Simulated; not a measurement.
**Polarisability and absorbance of two-dimensional IrSI (model structure)**

Wanted: the polarisability per area and the absorbance of a IrSI (model structure) sheet. The cell was made here by substitution or stacking, whether or not such a phase is known.

Calculated with an electronic-structure code; DFT, PBE, plane-wave PAW, default files, scalar-relativistic, independent-particle optical response without local fields.

### Step 1. The starting structure

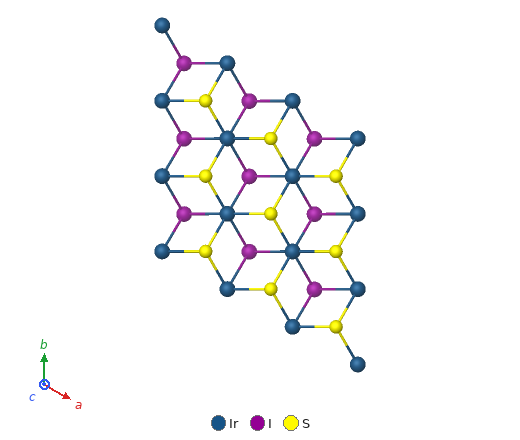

The cell as given, from above (iridium blue, iodine purple, sulfur yellow). 3×3×1 cells are drawn. Some periodic images of atoms are drawn too.

The cell holds 3 atoms: 1 Ir, 1 I and 1 S. Cell: a = 3.680 Å, b = 3.680 Å, c = 29.319 Å, α = 90.0°, β = 90.0°, γ = 120.0°. All Co replaced by Ir in a single layer of CoSI. Vacuum lies along c. The height across the vacuum is the one that the program set for its solve, not the one typed.

### Step 2. Relaxation

The structure was built or cut out here, so it is relaxed before any spectrum is computed.

This step: DFT, PBE, plane-wave PAW, default files, scalar-relativistic, relaxation.

The input, input.yaml:

```yaml
crystal:
  lattice:
    - [3.67985671, 0.0, 0.0]
    - [-1.841804, 3.18576576, 0.0]
    - [0.0, 0.0, 18.66226539]
  atoms:
    - { symbol: Ir, position: [0.0, 0.0, 0.51584823] }
    - { symbol: I, position: [0.33589816, 0.66410184, 0.42607001] }
    - { symbol: S, position: [0.66656581, 0.33343419, 0.57392999] }
  periodic: [true, true, false]
kpoints:
  mp_grid: { grid: [8, 8, 1] }
scf:
  occupations: { method: fermi_dirac, width: 0.05 }
hamiltonian:
  xc: pbe
  pseudopotentials: { kind: paw }
output:
  forces: true
  stress: true
relax:
  f_tol: 0.02
  max_steps: 50
  cell: {}
```

Run with:

```bash
$ dft run input.yaml --threads 4 --pin off --max-ram 8192MiB --backend cpu --events-out ev --progress --plain --runs-dir out
```

Numbers of over 12 decimals in the logs are rounded to 6 here.

Log:

```text
Warning: crystal.periodic: the lattice vector that does not repeat stood 0.000° off the slab's normal, 18.662 Å along it as the deck builds it. The run solves the slab on a vector along the normal, 29.319 Å long, with every atom where it was (on the deck's vector they left 15.90 Å outside them, and the widest stretch free of ions among them is 1.68 Å). A fractional position that the run reports is one of the run's ce [...]
crystal.periodic: the lattice vector that does not repeat stood 0.000° off the slab's normal, 18.662 Å along it as the deck builds it. The run solves the slab on a vector along the normal, 29.319 Å long, with every atom where it was (on the deck's vector they left 15.90 Å outside them, and the widest stretch free of ions among them is 1.68 Å). A fractional position that the run reports is one of the run's cell, which [...]
Engine: dft, x86_64-unknown-linux-gnu
Pseudopotentials: kind: paw
Pseudopotential: Ir, paw, valence charge 17, recommended cutoff 420 eV (normal), Ir.paw
Pseudopotential: I, paw, valence charge 17, recommended cutoff 420 eV (normal), I.paw
Pseudopotential: S, paw, valence charge 6, recommended cutoff 420 eV (normal), S.paw
Functional definition: PBE
  parameter kappa = 0.804
  parameter beta = 0.066725
  exchange = pbe_x(kappa = kappa, mu = beta*pi^2/3)
  correlation = pbe_c(beta = beta)
Crystal: 3 atoms, lattice volume = 343.709 Å³
Basis set: ecut = 420 eV, 6733 PW (Γ), exchange–correlation on 50×50×400 points (8 copies of the dense FFT grid, shifted against one another)
Bands: 24, of which v1, the nominal top of the filled ones, is band 20 counted from 1 (19 counted from 0)
Symmetry: 2 space group operations
Space group: Cm (ITA 8), of the structure as read, at distance tolerance 7.0e-5 Å
k-points: 21 of 64 (time reversal used)
Non-local potential: Ir, projectors of the file, l = 0: 3, l = 1: 2, l = 2: 2, l = 3: 1
Non-local potential: I, projectors of the file, l = 0: 2, l = 1: 2, l = 2: 2, l = 3: 2
Non-local potential: S, projectors of the file, l = 0: 2, l = 1: 2, l = 2: 2
PAW form: soft (Blöchl's): semilocal exchange-correlation on the pseudo side does not see the compensation charge
PAW one-centre angular grid: Ir, 590 points (default); XC on 64 Gauss nodes
PAW one-centre angular grid: I, 590 points (default); XC on 64 Gauss nodes
PAW one-centre angular grid: S, 110 points (default); XC on 64 Gauss nodes
Initial density: superposition of atomic densities (neutral atoms: chi_scale 0, normalization atom), corrected by the library's trained network
Initial wavefunctions: pseudopotential atomic-orbital guess
Functional: x = pbe(κ = 0.804, μ = 0.219515), c = pbe(β = 0.066725)
SCF iter   1: F=—  HF=-20350.404690 eV  |F-HF|=—  |Δ(HF+E_count)|=         —  Δρ=2.47e-3  dr2=3.17e-2  ethr=1.77e-3  ⟨swp⟩=16.1  Hψ=4501  notcnv=0
preconditioner: auto → none  [insulator: Δε(μ)=0.639 eV  Ē_g=8.396 eV  σ=0.050 eV  W_gap=1.00  n_scr=16 (ndim 8)  ℏωp=9.4 eV  f_vac=0.774  D(μ)=0.02/eV (n_scr^D=0)  ε∞_Penn≈2.3]
SCF iter   2: F=—  HF=-20350.434540 eV  |F-HF|=—  |Δ(HF+E_count)|=   2.98e-2  Δρ=3.24e-3  dr2=3.41e-1  ethr=7.93e-5  ⟨swp⟩=5.3  Hψ=1625  notcnv=0
SCF iter   3: F=—  HF=-20350.406632 eV  |F-HF|=—  |Δ(HF+E_count)|=   2.79e-2  Δρ=1.20e-3  dr2=3.76e-2  ethr=7.93e-5  ⟨swp⟩=5.3  Hψ=1369  notcnv=0
SCF iter   4: F=—  HF=-20350.403792 eV  |F-HF|=—  |Δ(HF+E_count)|=   2.84e-3  Δρ=6.26e-4  dr2=2.57e-3  ethr=7.93e-5  ⟨swp⟩=2.5  Hψ=752  notcnv=0
SCF iter   5: F=—  HF=-20350.403726 eV  |F-HF|=—  |Δ(HF+E_count)|=   6.57e-5  Δρ=2.46e-4  dr2=8.55e-5  ethr=6.43e-6  ⟨swp⟩=3.1  Hψ=830  notcnv=0
SCF iter   6: F=—  HF=-20350.403849 eV  |F-HF|=—  |Δ(HF+E_count)|=   1.23e-4  Δρ=9.15e-5  dr2=1.47e-5  ethr=2.14e-7  ⟨swp⟩=3.2  Hψ=1063  notcnv=0
SCF iter   7: F=—  HF=-20350.403870 eV  |F-HF|=—  |Δ(HF+E_count)|=   2.09e-5  Δρ=1.72e-5  dr2=2.15e-6  ethr=3.67e-8  ⟨swp⟩=3.2  Hψ=1024  notcnv=0
SCF iter   8: F=-20350.403871 eV  HF=-20350.403871 eV  |F-HF|=1.00e-7  |Δ(HF+E_count)|=   1.17e-6  Δρ=4.91e-6  dr2=5.09e-8  ethr=2.50e-10  ⟨swp⟩=6.0  Hψ=2999  notcnv=0
SCF 1 converged in 8 iterations: F = -20350.403871 eV  dr2 = 5.09e-8
  greatest PAW one-centre occupation: 1.000 electrons in one spin orbital (limit 2), on the Ir atom at site 0 (counted from 0), in its partial waves of l = 0
relax step   1: F+E_penalty+E_count = -20350.40387111 eV  Δ(F+E_penalty+E_count) = +0.000e0 eV  max|allowed force component| = 6.859e-1 eV/Å  Δτ_max = 0.0000 Å  P = +1.098 N/m  Ω = 343.709 Å³  fix = [c, alpha, beta]  reactions: c +0.000 N/m; alpha +0.000, beta +0.000 N/m/rad  (8 SCF iters, dr2 threshold 1.00e-7 eV, accepted)
Crystal: 3 atoms, lattice volume = 338.645 Å³
Basis set: ecut = 420 eV, 6513 PW (Γ), exchange–correlation on 50×50×400 points (8 copies of the dense FFT grid, shifted against one another)
Initial density: handed on by an earlier stage of this run
Initial wavefunctions: those handed on with the density
iter 1 solved again at ethr=5.22e-4 eV; its pass at ethr=3.10e-3 eV (dr2=2.09e-1 eV) is discarded
SCF iter   1: F=—  HF=-20350.427125 eV  |F-HF|=—  |Δ(HF+E_count)|=         —  Δρ=4.28e-3  dr2=2.09e-1  ethr=5.22e-4  ⟨swp⟩=1.9  Hψ=4176  notcnv=0
preconditioner: auto → none  [insulator: Δε(μ)=0.839 eV  Ē_g=8.123 eV  σ=0.050 eV  W_gap=1.00  n_scr=16 (ndim 8)  ℏωp=9.5 eV  f_vac=0.767  D(μ)=0.00/eV (n_scr^D=0)  ε∞_Penn≈2.4]
SCF iter   2: F=—  HF=-20350.773319 eV  |F-HF|=—  |Δ(HF+E_count)|=   3.46e-1  Δρ=1.01e-2  dr2=4.87e0  ethr=5.22e-4  ⟨swp⟩=6.7  Hψ=1996  notcnv=0  recentre
SCF iter   3: F=—  HF=-20350.410705 eV  |F-HF|=—  |Δ(HF+E_count)|=   3.63e-1  Δρ=3.01e-3  dr2=5.90e-2  ethr=5.22e-4  ⟨swp⟩=5.7  Hψ=1753  notcnv=0
SCF iter   4: F=—  HF=-20350.404774 eV  |F-HF|=—  |Δ(HF+E_count)|=   5.93e-3  Δρ=1.89e-3  dr2=6.42e-3  ethr=1.48e-4  ⟨swp⟩=3.0  Hψ=815  notcnv=0
SCF iter   5: F=—  HF=-20350.404224 eV  |F-HF|=—  |Δ(HF+E_count)|=   5.50e-4  Δρ=5.54e-4  dr2=9.99e-4  ethr=1.61e-5  ⟨swp⟩=3.3  Hψ=1063  notcnv=0
SCF iter   6: F=—  HF=-20350.404077 eV  |F-HF|=—  |Δ(HF+E_count)|=   1.48e-4  Δρ=2.55e-4  dr2=1.56e-4  ethr=2.50e-6  ⟨swp⟩=2.7  Hψ=951  notcnv=0
SCF iter   7: F=—  HF=-20350.404084 eV  |F-HF|=—  |Δ(HF+E_count)|=   7.03e-6  Δρ=1.13e-4  dr2=5.46e-5  ethr=3.89e-7  ⟨swp⟩=3.1  Hψ=898  notcnv=0
SCF iter   8: F=—  HF=-20350.404077 eV  |F-HF|=—  |Δ(HF+E_count)|=   6.77e-6  Δρ=3.19e-5  dr2=1.38e-5  ethr=1.36e-7  ⟨swp⟩=3.4  Hψ=972  notcnv=0
SCF iter   9: F=—  HF=-20350.404075 eV  |F-HF|=—  |Δ(HF+E_count)|=   1.37e-6  Δρ=1.09e-5  dr2=5.10e-7  ethr=3.45e-8  ⟨swp⟩=2.5  Hψ=820  notcnv=0
[...]
SCF iter   3: F=—  HF=-20350.435190 eV  |F-HF|=—  |Δ(HF+E_count)|=   7.33e-2  Δρ=1.56e-3  dr2=1.40e-2  ethr=1.21e-4  ⟨swp⟩=5.3  Hψ=1393  notcnv=0
SCF iter   4: F=—  HF=-20350.433725 eV  |F-HF|=—  |Δ(HF+E_count)|=   1.46e-3  Δρ=9.09e-4  dr2=1.32e-3  ethr=3.50e-5  ⟨swp⟩=2.1  Hψ=615  notcnv=0
SCF iter   5: F=—  HF=-20350.433579 eV  |F-HF|=—  |Δ(HF+E_count)|=   1.46e-4  Δρ=2.42e-4  dr2=9.28e-5  ethr=3.29e-6  ⟨swp⟩=3.5  Hψ=1059  notcnv=0
SCF iter   6: F=—  HF=-20350.433566 eV  |F-HF|=—  |Δ(HF+E_count)|=   1.26e-5  Δρ=7.63e-5  dr2=1.77e-5  ethr=2.32e-7  ⟨swp⟩=3.2  Hψ=1122  notcnv=0
SCF iter   7: F=—  HF=-20350.433557 eV  |F-HF|=—  |Δ(HF+E_count)|=   8.66e-6  Δρ=2.79e-5  dr2=1.17e-6  ethr=4.43e-8  ⟨swp⟩=2.8  Hψ=984  notcnv=0
SCF iter   8: F=—  HF=-20350.433520 eV  |F-HF|=—  |Δ(HF+E_count)|=   3.76e-5  Δρ=8.53e-6  dr2=1.50e-7  ethr=2.92e-9  ⟨swp⟩=3.4  Hψ=1039  notcnv=0
SCF iter   9: F=—  HF=-20350.433520 eV  |F-HF|=—  |Δ(HF+E_count)|=  4.44e-10  Δρ=2.51e-6  dr2=6.89e-9  ethr=3.74e-10  ⟨swp⟩=3.0  Hψ=1044  notcnv=0
SCF iter  10: F=—  HF=-20350.433520 eV  |F-HF|=—  |Δ(HF+E_count)|=   1.31e-9  Δρ=6.36e-7  dr2=1.14e-9  ethr=1.72e-11  ⟨swp⟩=3.6  Hψ=1195  notcnv=0
SCF iter  11: F=—  HF=-20350.433520 eV  |F-HF|=—  |Δ(HF+E_count)|=  3.64e-11  Δρ=2.87e-7  dr2=7.41e-10  ethr=2.86e-12  ⟨swp⟩=3.3  Hψ=1001  notcnv=0
SCF iter  12: F=—  HF=-20350.433520 eV  |F-HF|=—  |Δ(HF+E_count)|=  7.28e-12  Δρ=8.34e-8  dr2=6.80e-11  ethr=1.85e-12  ⟨swp⟩=2.7  Hψ=682  notcnv=0
SCF iter  13: F=-20350.433520 eV  HF=-20350.433520 eV  |F-HF|=5.09e-11  |Δ(HF+E_count)|=  1.13e-10  Δρ=3.13e-8  dr2=2.71e-12  ethr=1.00e-12  ⟨swp⟩=9.6  Hψ=3019  notcnv=0
SCF 3 converged in 13 iterations: F = -20350.433520 eV  dr2 = 2.71e-12
relax step   3: F+E_penalty+E_count = -20350.43351967 eV  Δ(F+E_penalty+E_count) = -2.965e-2 eV  max|allowed force component| = 4.923e-2 eV/Å  Δτ_max = 0.0620 Å  P = -0.353 N/m  Ω = 341.888 Å³  energy of the carried Pulay correction = +7.107e-5 eV  fix = [c, alpha, beta]  reactions: c -0.000 N/m; alpha +0.000, beta -0.000 N/m/rad  (13 SCF iters, accepted)
[...]
relax step   4: F+E_penalty+E_count = -20350.43506430 eV  Δ(F+E_penalty+E_count) = -1.545e-3 eV  max|allowed force component| = 1.174e-1 eV/Å  Δτ_max = 0.0118 Å  P = -0.257 N/m  Ω = 339.942 Å³  energy of the carried Pulay correction = +1.474e-4 eV  fix = [c, alpha, beta]  reactions: c -0.000 N/m; alpha -0.000, beta +0.000 N/m/rad  (7 SCF iters, dr2 threshold 1.95e-7 eV, accepted)
[...]
relax step   5: F+E_penalty+E_count = -20350.43652184 eV  Δ(F+E_penalty+E_count) = -1.458e-3 eV  max|allowed force component| = 9.873e-2 eV/Å  Δτ_max = 0.0158 Å  P = -0.107 N/m  Ω = 337.446 Å³  energy of the carried Pulay correction = +2.460e-4 eV  fix = [c, alpha, beta]  reactions: c -0.000 N/m; alpha +0.000, beta -0.000 N/m/rad  (8 SCF iters, dr2 threshold 3.00e-7 eV, accepted)
[...]
relax step   6: F+E_penalty+E_count = -20350.43703596 eV  Δ(F+E_penalty+E_count) = -5.141e-4 eV  max|allowed force component| = 8.589e-4 eV/Å  Δτ_max = 0.0064 Å  P = -0.010 N/m  Ω = 336.460 Å³  energy of the carried Pulay correction = +2.852e-4 eV  fix = [c, alpha, beta]  reactions: c -0.000 N/m; alpha +0.000, beta -0.000 N/m/rad  (7 SCF iters, dr2 threshold 3.00e-7 eV, accepted)
Initial wavefunctions: pseudopotential atomic-orbital guess (no wavefunctions were taken with the density)
iter 1 solved again at ethr=5.26e-7 eV; its pass at ethr=3.10e-3 eV (dr2=2.10e-4 eV) is discarded
SCF iter   1: F=—  HF=-20350.436814 eV  |F-HF|=—  |Δ(HF+E_count)|=         —  Δρ=1.80e-5  dr2=2.57e-7  ethr=5.26e-7  ⟨swp⟩=5.1  Hψ=6374  notcnv=0
eigensolver tolerance schedule: the retry pair's looser diagonalisation over-reported the residual by 817.65 of it (diagonalisation noise at 0.16 of the residual, at the tolerance the schedule requests for it); recorded, not acted on — ethr = c·dr2/N_el stays at c = 1.0e-1
preconditioner: auto → none  [insulator: Δε(μ)=0.716 eV  Ē_g=8.306 eV  σ=0.050 eV  W_gap=1.00  n_scr=16 (ndim 8)  ℏωp=9.5 eV  f_vac=0.770  D(μ)=0.01/eV (n_scr^D=0)  ε∞_Penn≈2.3]
SCF iter   2: F=—  HF=-20350.436744 eV  |F-HF|=—  |Δ(HF+E_count)|=   7.05e-5  Δρ=1.11e-5  dr2=1.66e-6  ethr=6.43e-10  ⟨swp⟩=4.2  Hψ=1440  notcnv=0
SCF iter   3: F=—  HF=-20350.436744 eV  |F-HF|=—  |Δ(HF+E_count)|=   4.01e-8  Δρ=9.04e-6  dr2=2.05e-6  ethr=6.43e-10  ⟨swp⟩=4.0  Hψ=1157  notcnv=0
SCF iter   4: F=—  HF=-20350.436743 eV  |F-HF|=—  |Δ(HF+E_count)|=   1.45e-7  Δρ=4.22e-6  dr2=1.66e-7  ethr=6.43e-10  ⟨swp⟩=2.3  Hψ=655  notcnv=0
SCF iter   5: F=—  HF=-20350.436743 eV  |F-HF|=—  |Δ(HF+E_count)|=   1.35e-8  Δρ=1.40e-6  dr2=6.45e-9  ethr=4.15e-10  ⟨swp⟩=2.3  Hψ=651  notcnv=0
SCF iter   6: F=—  HF=-20350.436743 eV  |F-HF|=—  |Δ(HF+E_count)|=   1.19e-9  Δρ=5.21e-7  dr2=3.15e-10  ethr=1.61e-11  ⟨swp⟩=3.0  Hψ=1054  notcnv=0
SCF iter   7: F=—  HF=-20350.436743 eV  |F-HF|=—  |Δ(HF+E_count)|=  1.46e-10  Δρ=1.89e-7  dr2=3.08e-11  ethr=1.00e-12  ⟨swp⟩=3.9  Hψ=1216  notcnv=0
SCF iter   8: F=-20350.436743 eV  HF=-20350.436743 eV  |F-HF|=1.09e-11  |Δ(HF+E_count)|=  5.09e-11  Δρ=3.99e-8  dr2=2.06e-12  ethr=1.00e-12  ⟨swp⟩=8.9  Hψ=3038  notcnv=0
SCF 7 converged in 8 iterations: F = -20350.436743 eV  dr2 = 2.06e-12
relax step   7: F+E_penalty+E_count = -20350.43674338 eV  Δ(F+E_penalty+E_count) = +2.926e-4 eV  max|allowed force component| = 7.955e-4 eV/Å  Δτ_max = 0.0000 Å  P = -0.008 N/m  Ω = 336.460 Å³  fix = [c, alpha, beta]  reactions: c -0.000 N/m; alpha +0.000, beta -0.000 N/m/rad  stress off target by 8.79e-3 N/m on what of the cell is left free  SCF on the basis re-selected at this cell (its energy is not comparable with the rows above)  (8 SCF iters)
basis re-selected at this cell: Δ(F+E_penalty+E_count) = +2.926e-4 eV, ΔP = +0.002 N/m vs the last step (what re-selecting the basis moved, of the pressure what is left beyond the Pulay correction that the steps carried, after the strain that the cell walked since its last selection, with what the two solves' SCF thresholds leave and, on support functions, any second-order correction that the steps lacked; it is no m [...]
SCF converged after 8 iterations
Free energy (F): -20350.436743 eV
Harris-Foulkes:  -20350.436743 eV  (|F-HF|=1.09e-11)
Internal energy: -20350.436595 eV  (E = F + TS)
E sigma→0 (E₀):  -20350.436669 eV
Entropy (-TS):   -0.000149 eV (-0.050 meV/atom)
Fermi energy:    -4.539001 eV
--- Per-component energies (eV) ---
  E_band       = -1244.759090
  E_kinetic    = 919.502586
  E_local      = -78416.379525  (includes V_loc(G=0)·N_el)
  E_nonlocal   = 11.426274
  E_hartree    = 38704.617422
  E_xc         = -492.106525
  E_vxc        = -514.738342  (∫ρ·V_xc dr)
  E_paw        = -14640.293478  (= ΣΔE_a)
  E_vpaw       = -653.804956  (= ΣTr[D̂ρ^β])
  E_aug_tail   = 0.000052  (compensation charges beyond the density's cutoff)
  E_ewald      = 33562.796598
  E_smearing   = -0.000149  (= −TS)
  E_closure    = 0.000000  (closes the sum)
  Σ components = -20350.436743   (vs F -20350.436743, Δ=0.00e0)
--- Forces (eV/Å), atoms counted from 1 ---
  atom   1  Ir     0.00001531    -0.00000883    -0.00079540
  atom   2  I      0.00037254    -0.00021494     0.00078134
  atom   3  S     -0.00038792     0.00022381     0.00001423
  max |Σ_I F_I| component: 1.69e-7 eV/Å
--- 2D stress c σ (N/m, compression-positive) ---
       -0.008111      -0.000389       0.000000
       -0.000389      -0.008561      -0.000000
        0.000000      -0.000000      -0.000000
  P = ½ c Tr σ = -0.0083 N/m
--- Relaxed structure (6 steps of the walk, 5 accepted, 1 SCFs on fresh bases) ---
  F+E_penalty+E_count = -20350.43674338 eV   max|allowed force component| = 7.955e-4 eV/Å   (the final SCF, on the basis selected at the relaxed cell)
  cell:  # Å, volume = 336.4595 Å³
    - [3.640239, 0.00104323, 0]
    - [-1.821072, 3.151990, 0]
    - [0, 0, 29.318804]
  atoms:
    - { symbol: Ir, position: [0.000825085, -0.000825085, 0.329223] }
    - { symbol: I, position: [0.334138, 0.665862, 0.267968] }
    - { symbol: S, position: [0.667501, 0.332499, 0.367689] }
```

Wall time 20 s (4 threads of Intel Xeon Platinum 8488C (Sapphire Rapids), shared host); peak memory 0.75 GiB; 77 s of CPU time.

With the open boundary the program solves in a cell lengthened to 29.3 Å along the normal; volumes below are of that cell.

Step by step:

```csv
step,energy less that of the first step (eV),largest force component (eV/Å),volume (Å³)
1,0.0000,0.6859,343.71
2,-0.0002,0.8773,338.65
3,-0.0296,0.0492,341.89
4,-0.0312,0.1174,339.94
5,-0.0327,0.0987,337.45
6,-0.0332,0.0009,336.46
7*,-0.0329,0.0008,336.46
```

Relaxation steps marked * repeat the geometry before them on a plane-wave basis chosen anew for their cell, so energy and pressure can jump there. Relaxation step 2 was tried and not accepted.

Forces are held to the 2 operations that the run works with; a distortion that breaks them can't arise in this run.

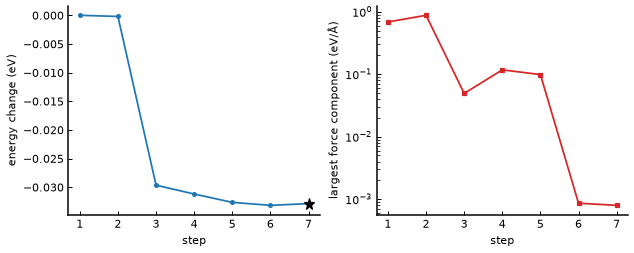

Energy and largest force along the relaxation. Stars mark steps on a basis chosen anew.

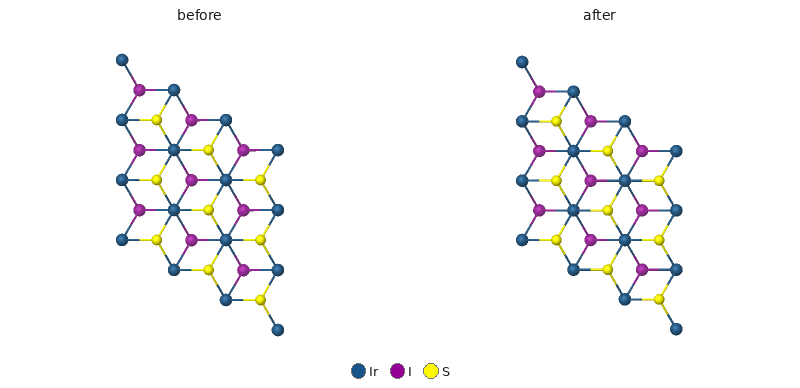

Before and after, at one scale.

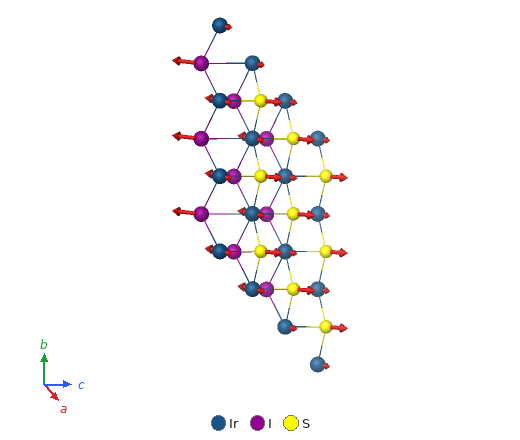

Displacements in the relaxation, exaggerated, measured against the changing cell; the longest in the cell stands for 0.10 Å. 3×3×1 cells are drawn. Some periodic images of atoms are drawn too.

| cell as run | before | after | change |
| --- | --- | --- | --- |
| a (Å) | 3.680 | 3.640 | -1.1 % |
| b (Å) | 3.680 | 3.640 | -1.1 % |
| γ (°) | 120.03 | 120.00 | -0.0 % |

The atoms that moved most (Å, along periodic axes as changes of fractional coordinates times the final cell, across vacuum about the mean position):

```
atom      dx      dy      dz  length
  I2  -0.010   0.006  -0.095   0.096
  S3   0.005  -0.003   0.069   0.070
 Ir1   0.005  -0.003   0.026   0.026
```

The relaxed structure:

```
Ir I S
1.0
     3.64024    0.00104    0.00000
    -1.82107    3.15199    0.00000
     0.00000    0.00000   29.31880
Ir I S
1 1 1
Direct
  0.00083 0.99917 0.32922
  0.33414 0.66586 0.26797
  0.66750 0.33250 0.36769
```

The relaxation ends with a largest force component of 8.0e-4 eV/Å.

(Continued in part 2 of 2.)

[Logs are printed without paths, hosts, clocks, repeated set-up lines and the standing remarks that a program may print on its own settings, such as how far it seeks lower states.]

[Hosts, paths, dates, database ids (printed as entryN), source tags and the programs' standing remarks are cut or masked in the printed files.]
